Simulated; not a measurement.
# V_P in BP (F-43m), charge −1

One charge state (−1) of a vacancy in BP (F-43m), run in a cell of 54 host atoms with 1 P taken out.

Method: plane-wave PAW DFT, r2SCAN; relaxation and single points of a defect supercell at fixed charge in a uniform background.

## Step 1: The starting structure

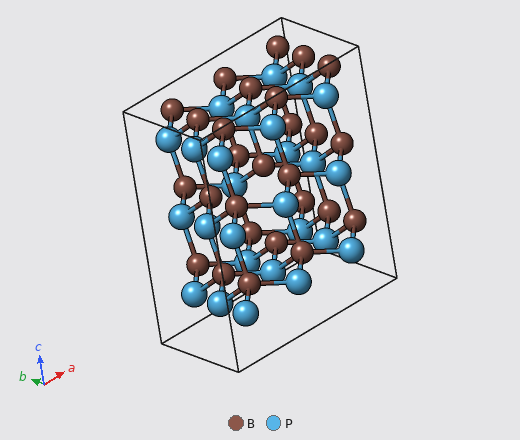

The starting structure, seen slightly off an axis (boron brown, phosphorus blue).

The cell holds 53 atoms: 27 B and 26 P. Cell: a = 9.479 Å, b = 9.479 Å, c = 9.479 Å, α = 60.0°, β = 60.0°, γ = 60.0°. It derives from BP (space group F-43m). Nearest the centre at fractional (0.250, 0.583, 0.583): B34 at 1.93 Å, B28 at 1.93 Å, B16 at 1.93 Å, B32 at 1.93 Å, P15 at 3.16 Å, P25 at 3.16 Å, P21 at 3.16 Å, P6 at 3.16 Å. The cell carries charge −1.

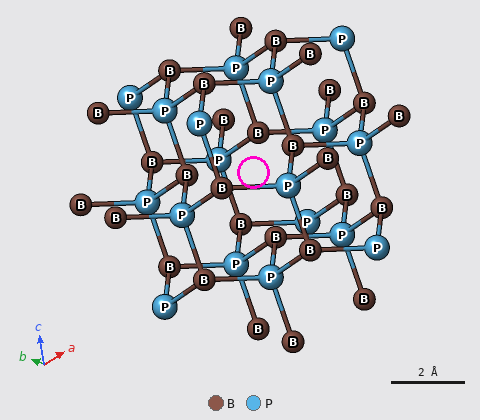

The atoms within 5 Å of the centre. A ring marks the centre wherever it is empty.

The host's dielectric constants go in as inputs: 9.31 for the electrons alone, 9.42 with the ions, computed on the host (DFPT, PBEsol, on the r2SCAN cell), and a cell off the functional's own equilibrium shifts the ionic part.

The relaxed host is scaled by −1.5 % along all axes; the dielectric constants are those of the unstrained host.

The cell's shortest repeat is 9.5 Å.

## Step 2: Relaxing the atoms, r2SCAN

Random displacements of about 0.05 Å break the site symmetry at the start, so that the relaxation can reach a distorted minimum if there is one. Forces are taken on a 2×2×2 shifted mesh. The cell holds 1 electron more than the neutral one, with a uniform background that keeps it neutral on the whole.

qm1.relax/input.yaml reads:

```yaml
crystal:
  lattice:
    - [0.0, 6.70248788, 6.70248788]
    - [6.70248788, 0.0, 6.70248788]
    - [6.70248788, 6.70248788, 0.0]
  atoms:
    - { symbol: B, position: [0.0, 0.0, 0.0] }
    - { symbol: P, position: [0.25, 0.25, 0.25] }
    - { symbol: B, position: [0.0, 0.0, 0.33333333] }
    - { symbol: P, position: [0.25, 0.25, 0.58333333] }
    - { symbol: B, position: [0.0, 0.0, 0.66666667] }
    - { symbol: P, position: [0.25, 0.25, 0.91666667] }
    - { symbol: B, position: [0.0, 0.33333333, 0.0] }
    - { symbol: P, position: [0.25, 0.58333333, 0.25] }
    - { symbol: B, position: [0.0, 0.33333333, 0.33333333] }
    - { symbol: B, position: [0.0, 0.33333333, 0.66666667] }
    - { symbol: P, position: [0.25, 0.58333333, 0.91666667] }
    - { symbol: B, position: [0.0, 0.66666667, 0.0] }
    - { symbol: P, position: [0.25, 0.91666667, 0.25] }
    - { symbol: B, position: [0.0, 0.66666667, 0.33333333] }
    - { symbol: P, position: [0.25, 0.91666667, 0.58333333] }
    - { symbol: B, position: [0.0, 0.66666667, 0.66666667] }
    - { symbol: P, position: [0.25, 0.91666667, 0.91666667] }
    - { symbol: B, position: [0.33333333, 0.0, 0.0] }
    - { symbol: P, position: [0.58333333, 0.25, 0.25] }
    - { symbol: B, position: [0.33333333, 0.0, 0.33333333] }
    - { symbol: P, position: [0.58333333, 0.25, 0.58333333] }
    - { symbol: B, position: [0.33333333, 0.0, 0.66666667] }
    - { symbol: P, position: [0.58333333, 0.25, 0.91666667] }
    - { symbol: B, position: [0.33333333, 0.33333333, 0.0] }
    - { symbol: P, position: [0.58333333, 0.58333333, 0.25] }
    - { symbol: B, position: [0.33333333, 0.33333333, 0.33333333] }
    - { symbol: P, position: [0.58333333, 0.58333333, 0.58333333] }
    - { symbol: B, position: [0.33333333, 0.33333333, 0.66666667] }
    - { symbol: P, position: [0.58333333, 0.58333333, 0.91666667] }
    - { symbol: B, position: [0.33333333, 0.66666667, 0.0] }
    - { symbol: P, position: [0.58333333, 0.91666667, 0.25] }
    - { symbol: B, position: [0.33333333, 0.66666667, 0.33333333] }
    - { symbol: P, position: [0.58333333, 0.91666667, 0.58333333] }
    - { symbol: B, position: [0.33333333, 0.66666667, 0.66666667] }
    - { symbol: P, position: [0.58333333, 0.91666667, 0.91666667] }
    - { symbol: B, position: [0.66666667, 0.0, 0.0] }
    - { symbol: P, position: [0.91666667, 0.25, 0.25] }
    - { symbol: B, position: [0.66666667, 0.0, 0.33333333] }
    - { symbol: P, position: [0.91666667, 0.25, 0.58333333] }
    - { symbol: B, position: [0.66666667, 0.0, 0.66666667] }
    - { symbol: P, position: [0.91666667, 0.25, 0.91666667] }
    - { symbol: B, position: [0.66666667, 0.33333333, 0.0] }
    - { symbol: P, position: [0.91666667, 0.58333333, 0.25] }
    - { symbol: B, position: [0.66666667, 0.33333333, 0.33333333] }
    - { symbol: P, position: [0.91666667, 0.58333333, 0.58333333] }
    - { symbol: B, position: [0.66666667, 0.33333333, 0.66666667] }
    - { symbol: P, position: [0.91666667, 0.58333333, 0.91666667] }
    - { symbol: B, position: [0.66666667, 0.66666667, 0.0] }
    - { symbol: P, position: [0.91666667, 0.91666667, 0.25] }
    - { symbol: B, position: [0.66666667, 0.66666667, 0.33333333] }
    - { symbol: P, position: [0.91666667, 0.91666667, 0.58333333] }
    - { symbol: B, position: [0.66666667, 0.66666667, 0.66666667] }
    - { symbol: P, position: [0.91666667, 0.91666667, 0.91666667] }
  host:
    repeats: [3, 3, 3]
    atoms:
      - { symbol: B, position: [0.0, 0.0, 0.0] }
      - { symbol: P, position: [0.75, 0.75, 0.75] }
total_charge: -1
basis:
  ecutwfc: 500
  xc_grid: 2
hamiltonian:
  xc: r2scan
  pseudopotentials: { kind: paw, paw: { folder: soft_1 } }
kpoints:
  mp_grid: { grid: [2, 2, 2], shift: [0.5, 0.5, 0.5] }
scf:
  occupations: { method: fixed }
  max_iter: 60
output:
  forces: true
  charged_corrections:
    epsilon: 9.31
    static_epsilon: 9.42
    defect_position: [0.25, 0.583333, 0.583333]
relax:
  f_tol: 0.02
  max_steps: 80
  random_displacement: { amplitude: 0.05, seed: 741 }
checkpoint:
  write: "../qm1.relax.run"
  compress: false
  write_wavefunctions: true
  write_every: 100000
```

Run with:

```sh
$ dft run input.yaml --threads 4 --pin off --max-ram 7536MiB --backend cpu --events-out ev --progress --plain --runs-dir out
```

Numbers of over 12 decimals in the logs are rounded to 6 here.

The program printed:

```text
[... repeated set-up lines and file paths are left out, and long positions are rounded to six places ...]
Engine: dft, aarch64-unknown-linux-gnu
Pseudopotentials: kind: paw
Pseudopotential: B, paw, valence charge 3, recommended cutoff 500 eV (meta_gga), soft_1/B.paw
Pseudopotential: P, paw, valence charge 5, recommended cutoff 500 eV (meta_gga), soft_1/P.paw
Functional definition: r2SCAN
  parameter k0 = 0.174
  parameter k1 = 0.065
  parameter a1 = 4.9479
  exchange = r2scan_x(k0 = k0, k1 = k1, a1 = a1)
  correlation = r2scan_c
Crystal: 53 atoms, lattice volume = 602.196 Å³
Basis set: ecut = 500 eV, 15353 PW (Γ), exchange–correlation on 144×144×144 points (8 copies of the dense FFT grid, shifted against one another)
Bands: 159, of which v1, the nominal top of the filled ones, is band 106 counted from 1 (105 counted from 0)
Symmetry: 1 space group operations
k-points: 4 of 8 (time reversal used)
Non-local potential: B, projectors of the file, l = 0: 2, l = 1: 2, l = 2: 1
Non-local potential: P, projectors of the file, l = 0: 2, l = 1: 2, l = 2: 1
PAW form: soft (Blöchl's): semilocal exchange-correlation on the pseudo side does not see the compensation charge
PAW frozen core: B, regenerated for the run's functional (the file was generated under x = pbe(κ = 0.804, μ = 0.219515), c = pbe(β = 0.066725))
PAW frozen core: P, regenerated for the run's functional (the file was generated under x = pbe(κ = 0.804, μ = 0.219515), c = pbe(β = 0.066725))
PAW one-centre angular grid: B, 302 points (default); XC on 223 of its mesh's 2233 points in the sphere
PAW one-centre angular grid: P, 302 points (default); XC on 160 Gauss nodes
Initial density: superposition of atomic densities (chi_scale 0.1, normalization cell, long waves kept (reshape's long-wave potential 0.02 eV rms))
Initial wavefunctions: pseudopotential atomic-orbital guess
Functional: x = r2scan, c = r2scan; τ floored in thin density (d = 2e-4 eV/Å³)
SCF iter   1: F=—  HF=-23983.707074 eV  |F-HF|=—  |Δ(HF+E_count)|=         —  Δρ=9.05e-2  dr2=5.24e1  dr2_τ=6.28e0  ethr=3.10e-3  ⟨swp⟩=5.0  Hψ=2278  notcnv=0  defer=199
preconditioner: auto → Resta (q_TF=auto, 2.293 Å⁻¹)  ε∞=4.5  [insulator: Δε(μ)=0.194 eV  Ē_g=11.822 eV  n_scr=112 (ndim 8)  ℏωp=22.0 eV  f_vac=0.000  ε∞_Penn≈4.5]
SCF iter   2: F=—  HF=-23973.930237 eV  |F-HF|=—  |Δ(HF+E_count)|=    9.78e0  Δρ=4.50e-2  dr2=1.16e1  dr2_τ=2.51e-1  ethr=3.10e-3  ⟨swp⟩=3.0  Hψ=1122  notcnv=0  defer=203
SCF iter   3: F=—  HF=-23972.637850 eV  |F-HF|=—  |Δ(HF+E_count)|=    1.29e0  Δρ=8.32e-3  dr2=4.49e-1  dr2_τ=1.56e-2  ethr=3.10e-3  ⟨swp⟩=2.0  Hψ=787  notcnv=0  defer=197
SCF iter   4: F=—  HF=-23972.679300 eV  |F-HF|=—  |Δ(HF+E_count)|=   4.14e-2  Δρ=1.77e-3  dr2=2.47e-2  dr2_τ=1.19e-3  ethr=2.12e-4  ⟨swp⟩=2.8  Hψ=860  notcnv=0  defer=203
SCF iter   5: F=—  HF=-23972.682200 eV  |F-HF|=—  |Δ(HF+E_count)|=   2.90e-3  Δρ=7.67e-4  dr2=7.49e-3  dr2_τ=2.88e-4  ethr=1.17e-5  ⟨swp⟩=3.2  Hψ=754  notcnv=0  defer=204
SCF iter   6: F=—  HF=-23972.681627 eV  |F-HF|=—  |Δ(HF+E_count)|=   5.73e-4  Δρ=1.35e-4  dr2=1.75e-4  dr2_τ=8.76e-6  ethr=3.53e-6  ⟨swp⟩=3.0  Hψ=962  notcnv=0  defer=204
SCF iter   7: F=—  HF=-23972.681668 eV  |F-HF|=—  |Δ(HF+E_count)|=   4.15e-5  Δρ=5.13e-5  dr2=2.91e-5  dr2_τ=1.06e-6  ethr=8.26e-8  ⟨swp⟩=2.5  Hψ=792  notcnv=0  defer=204
SCF iter   8: F=-23972.681674 eV  HF=-23972.681673 eV  |F-HF|=1.19e-6  |Δ(HF+E_count)|=   4.56e-6  Δρ=1.60e-5  dr2=2.28e-6  dr2_τ=8.63e-8  ethr=4.72e-9  ⟨swp⟩=6.0  Hψ=1909  notcnv=0
SCF 1 converged in 8 iterations: F = -23972.681674 eV  dr2 = 2.28e-6
  greatest PAW one-centre occupation: 0.768 electrons in one spin orbital (limit 2), on the P atom at site 34 (counted from 0), in its partial waves of l = 0
relax step   1: F+E_penalty+E_count = -23972.68167390 eV  Δ(F+E_penalty+E_count) = +0.000e0 eV  max|allowed force component| = 2.099e0 eV/Å  Δτ_max = 0.0000 Å  (8 SCF iters, dr2 threshold 1.00e-5 eV, accepted)
[... the SCF cycles and remarks between the steps are left out from here to the last step ...]
relax step   2: F+E_penalty+E_count = -23974.12304031 eV  Δ(F+E_penalty+E_count) = -1.441e0 eV  max|allowed force component| = 1.195e0 eV/Å  Δτ_max = 0.0846 Å  (5 SCF iters, dr2 threshold 1.00e-4 eV, accepted)
relax step   3: F+E_penalty+E_count = -23974.36897002 eV  Δ(F+E_penalty+E_count) = -2.459e-1 eV  max|allowed force component| = 4.244e-1 eV/Å  Δτ_max = 0.2000 Å  (5 SCF iters, dr2 threshold 8.93e-5 eV, accepted)
relax step   4: F+E_penalty+E_count = -23974.53141954 eV  Δ(F+E_penalty+E_count) = -1.624e-1 eV  max|allowed force component| = 9.132e-2 eV/Å  Δτ_max = 0.1429 Å  (6 SCF iters, dr2 threshold 2.27e-5 eV, accepted)
relax step   5: F+E_penalty+E_count = -23974.53001919 eV  Δ(F+E_penalty+E_count) = +1.400e-3 eV  max|allowed force component| = 1.186e-1 eV/Å  Δτ_max = 0.0743 Å  (6 SCF iters, dr2 threshold 5.21e-7 eV, rejected (line search))
relax step   6: F+E_penalty+E_count = -23974.53437734 eV  Δ(F+E_penalty+E_count) = -2.958e-3 eV  max|allowed force component| = 5.317e-2 eV/Å  Δτ_max = 0.0321 Å  (6 SCF iters, accepted)
SCF iter   1: F=—  HF=-23974.535185 eV  |F-HF|=—  |Δ(HF+E_count)|=         —  Δρ=2.03e-4  dr2=4.37e-4  dr2_τ=1.17e-4  ethr=1.20e-6  ⟨swp⟩=5.0  Hψ=1280  notcnv=0  defer=204
SCF iter   2: F=—  HF=-23974.535140 eV  |F-HF|=—  |Δ(HF+E_count)|=   4.48e-5  Δρ=9.97e-5  dr2=6.39e-5  dr2_τ=9.75e-7  ethr=2.06e-7  ⟨swp⟩=3.0  Hψ=966  notcnv=0  defer=204
SCF iter   3: F=—  HF=-23974.534935 eV  |F-HF|=—  |Δ(HF+E_count)|=   2.05e-4  Δρ=2.56e-5  dr2=3.61e-6  dr2_τ=2.34e-7  ethr=3.02e-8  ⟨swp⟩=2.0  Hψ=724  notcnv=0  defer=203
SCF iter   4: F=—  HF=-23974.534935 eV  |F-HF|=—  |Δ(HF+E_count)|=   1.10e-7  Δρ=7.28e-6  dr2=5.03e-7  dr2_τ=2.46e-8  ethr=1.70e-9  ⟨swp⟩=2.5  Hψ=775  notcnv=0  defer=203
SCF iter   5: F=-23974.534935 eV  HF=-23974.534935 eV  |F-HF|=8.88e-10  |Δ(HF+E_count)|=   3.38e-8  Δρ=2.34e-6  dr2=4.24e-8  dr2_τ=1.65e-9  ethr=4.72e-11  ⟨swp⟩=6.0  Hψ=2026  notcnv=0
SCF 7 converged in 5 iterations: F = -23974.534935 eV  dr2 = 4.24e-8
relax step   7: F+E_penalty+E_count = -23974.53493498 eV  Δ(F+E_penalty+E_count) = -5.576e-4 eV  max|allowed force component| = 4.107e-3 eV/Å  Δτ_max = 0.0027 Å  (5 SCF iters, accepted)
NSCF: frozen V_eff on 4 k-points
the band table was solved once a step of the walk had ended and its energy, with any forces and stress, was formed, with the checks that follow a solve (3863 applications of the Hamiltonian). They found nothing against the state; [...]
iter 1 solved again at ethr=2.00e-11 eV; its pass at ethr=3.10e-3 eV (dr2=4.24e-8 eV) is discarded
SCF iter   1: F=—  HF=-23974.534935 eV  |F-HF|=—  |Δ(HF+E_count)|=         —  Δρ=2.34e-6  dr2=4.24e-8  dr2_τ=1.65e-9  ethr=2.00e-11  ⟨swp⟩=1.0  Hψ=1768  notcnv=0
SCF iter   2: F=-23974.534935 eV  HF=-23974.534935 eV  |F-HF|=4.52e-9  |Δ(HF+E_count)|=   6.12e-9  Δρ=1.35e-6  dr2=1.19e-8  dr2_τ=2.70e-10  ethr=2.00e-11  ⟨swp⟩=4.0  Hψ=1420  notcnv=0
SCF 8 converged in 2 iterations: F = -23974.534935 eV  dr2 = 1.19e-8
NSCF: frozen V_eff on 4 k-points
the band table was solved once a step of the walk had ended and its energy, with any forces and stress, was formed, with the checks that follow a solve (2430 applications of the Hamiltonian). They found nothing against the state; [...]
SCF converged after 2 iterations
Free energy (F): -23974.534935 eV
Harris-Foulkes:  -23974.534935 eV  (|F-HF|=4.52e-9)
Internal energy: -23974.534935 eV  (E = F + TS)
E sigma→0 (E₀):  -23974.534935 eV
Fermi energy:    10.803458 eV
--- Per-component energies (eV) ---
  E_band       = 530.996578
  E_kinetic    = 3253.471152
  E_local      = -1723.304793  (includes V_loc(G=0)·N_el)
  E_nonlocal   = 1027.650008
  E_hartree    = 512.346733
  E_xc         = -2697.026492
  E_vxc        = -2912.377353  (∫ρ·V_xc dr)
  E_paw        = -16869.403287  (= ΣΔE_a)
  E_vpaw       = -271.655829  (= ΣTr[D̂ρ^β])
  E_aug_tail   = 0.000008  (compensation charges beyond the density's cutoff)
  E_vtau       = 132.519781  (kinetic-family band-sum trace: ∫τ·v_τ [+ j·A + Jᵃ·Aᵃ] dr)
  E_ewald      = -7475.408425
  E_core_change = -2.859838  (= ΣΔE_core)
  E_smearing   = -0.000000  (= −TS)
  E_closure    = 0.000000  (closes the sum)
  E_deformation_potential = -16.596103  (in the stress; not in F)
  Σ components = -23974.534935   (vs F -23974.534935, Δ=0.00e0)
--- Forces (eV/Å), atoms counted from 1 ---
  atom   1  B     -0.00078849    -0.00069299    -0.00066014
  atom   2  P     -0.00176753     0.00070805     0.00163627
  [... 3 atoms left out ...]
  atom   6  P     -0.00150117     0.00297956     0.00131087
  [... 4 atoms left out ...]
  atom  11  P     -0.00190320    -0.00020373     0.00011761
  [... 1 atom left out ...]
  atom  13  P     -0.00094453     0.00101317     0.00187861
  [... 1 atom left out ...]
  atom  15  P     -0.00139363    -0.00022203    -0.00060187
  atom  16  B     -0.00055961     0.00126535     0.00114903
  [... 10 atoms left out ...]
  atom  27  P     -0.00055970     0.00045165    -0.00145672
  atom  28  B      0.00182909    -0.00175411     0.00246109
  [... 3 atoms left out ...]
  atom  32  B      0.00032103     0.00193889    -0.00103492
  [... 1 atom left out ...]
  atom  34  B     -0.00100031     0.00061335    -0.00009401
  [... 16 atoms left out ...]
  atom  51  P      0.00226680     0.00088942    -0.00042632
  [... 2 atoms left out ...]
  max |Σ_I F_I| component: 1.44e-3 eV/Å
--- Charged-cell corrections in eV (Makov–Payne, q = -1.000 e, ε = 9.420) ---
  F (periodic)     = -23974.534935  (uncorrected; the corrections below are reported, never added to it)
  E_corr1          = +0.261415  (monopole, q²α_M/2εL)
  F Makov-Payne    = -23974.273520  (F + E_corr1; no measured alignment; for a localised charge, not one spread in a band: unchecked)
  no potential alignment in this run, which stands beside a crystal: run the host's input off dft write-host-input, and read the two finished runs by dft place-levels (neither reads a slab, a wire or a sheet, whose cell leaves a vacuum)
--- Band table (eV) ---
  k-point 0: bands = ["-7.0515", "-5.9882", "-5.3394", "-5.3393", [... 151 left out ...] "15.8073", "16.1853", "16.1854", "16.4068"]
  k-point 1: bands = ["-6.7058", "-6.3390", "-5.9813", "-5.6694", [... 151 left out ...] "15.8910", "16.0398", "16.0420", "16.2308"]
  [... further k-points left out ...]
--- Relaxed structure (7 steps of the walk, 6 accepted, 0 SCFs on fresh bases) ---
  F+E_penalty+E_count = -23974.53493498 eV   max|allowed force component| = 4.107e-3 eV/Å
  atoms:
    - { symbol: B, position: [-0.000835, -8.088330936691031e-5, -0.000179] }
    - { symbol: P, position: [0.249384, 0.249604, 0.249518] }
    [... 3 atoms left out ...]
    - { symbol: P, position: [0.249134, 0.253907, 0.912394] }
    [... 4 atoms left out ...]
    - { symbol: P, position: [0.249479, 0.583391, 0.913803] }
    [... 1 atom left out ...]
    - { symbol: P, position: [0.249146, 0.912480, 0.253816] }
    [... 1 atom left out ...]
    - { symbol: P, position: [0.249483, 0.913891, 0.583297] }
    - { symbol: B, position: [-0.008397, 0.668740, 0.668643] }
    [... 10 atoms left out ...]
    - { symbol: P, position: [0.579990, 0.583396, 0.583289] }
    - { symbol: B, position: [0.334858, 0.325420, 0.668675] }
    [... 3 atoms left out ...]
    - { symbol: B, position: [0.334835, 0.668757, 0.325388] }
    [... 1 atom left out ...]
    - { symbol: B, position: [0.338558, 0.672470, 0.672374] }
    [... 16 atoms left out ...]
    - { symbol: P, position: [0.920015, 0.912468, 0.582952] }
    [... 2 atoms left out ...]
```

Run time: 2.5 min. Hardware: 4 threads of Arm Neoverse V2, shared host; peak memory 2.8 GiB; 9.7 min of CPU time.

Step by step:

| step | energy less that of the first step (eV) | largest force component (eV/Å) |
| --- | --- | --- |
| 1 | 0.0000 | 2.0993 |
| 2 | -1.4414 | 1.1955 |
| 3 | -1.6873 | 0.4244 |
| 4 | -1.8497 | 0.0913 |
| 5 | -1.8483 | 0.1186 |
| 6 | -1.8527 | 0.0532 |
| 7 | -1.8533 | 0.0041 |

Relaxation step 5 was tried and not accepted.

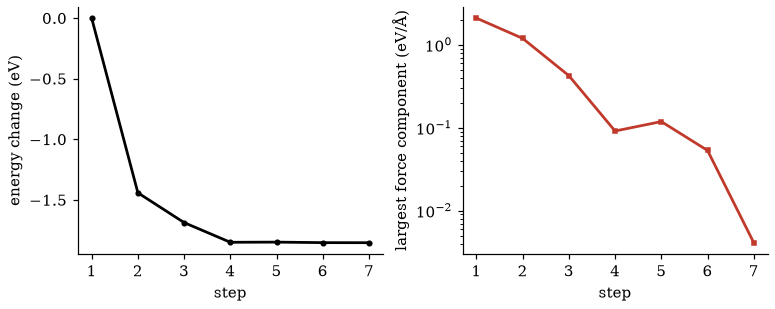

Energy and largest force along the relaxation.

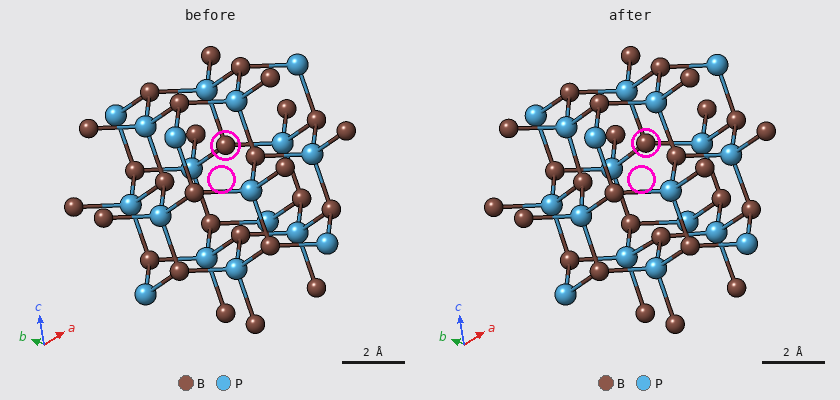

Before and after: the atoms that start within 5 Å of the centre. B34, which moves most, is ringed if it is among them. A ring with no atom in it marks the empty centre.

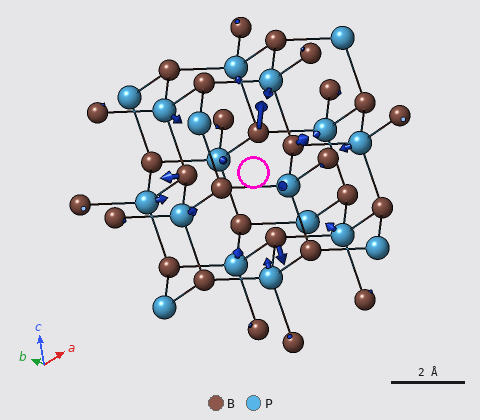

Displacements in the relaxation from the typed sites near the centre, exaggerated, the mean shift taken out; the longest in the cell stands for 0.14 Å. A ring marks the centre wherever it is empty.

The atoms that moved most (Å, from the sites as typed, ahead of the random displacement, the mean shift of all atoms taken out):

| atom | dx | dy | dz | length |
| --- | --- | --- | --- | --- |
| B34 | 0.079 | 0.079 | 0.079 | 0.137 |
| B28 | -0.038 | 0.029 | -0.038 | 0.061 |
| B32 | -0.037 | -0.038 | 0.029 | 0.061 |
| B16 | 0.029 | -0.037 | -0.037 | 0.060 |
| P47 | -0.029 | -0.001 | 0.026 | 0.039 |
| P25 | 0.026 | -0.001 | -0.029 | 0.039 |
| P51 | -0.029 | 0.025 | -0.001 | 0.039 |
| P21 | 0.025 | -0.029 | -0.001 | 0.038 |

The largest force component ends at 0.0041 eV/Å, within the tolerance of 0.02 eV/Å. The energy fell by 1.85 eV, counted from the randomly displaced start.

The atoms nearest to the centre after the run:

| atom | distance (Å) |
| --- | --- |
| B28 | 1.996 |
| B32 | 1.996 |
| B16 | 2.000 |
| B34 | 2.064 |
| P21 | 3.119 |
| P25 | 3.119 |
| P6 | 3.121 |
| P13 | 3.122 |
| P47 | 3.123 |
| P51 | 3.124 |
| P27 | 3.128 |
| P11 | 3.130 |
| P15 | 3.131 |
| P4 | 3.132 |
| P8 | 3.132 |
| P45 | 3.134 |

(Continued in part 2 of 2.)

[Logs are printed without paths, hosts, clocks, repeated set-up lines and the standing remarks that a program may print on its own settings, such as how far it seeks lower states.]

[Hosts, paths, dates, database ids (printed as entryN), source tags and the programs' standing remarks are cut or masked in the printed files.]

[A defect's name tells the site on which it was built; relaxed atoms can leave that site.]

[For some hosts the program warned that the k-mesh of the response run may be too coarse for force constants and the static dielectric constant; such warnings are not shown here.]
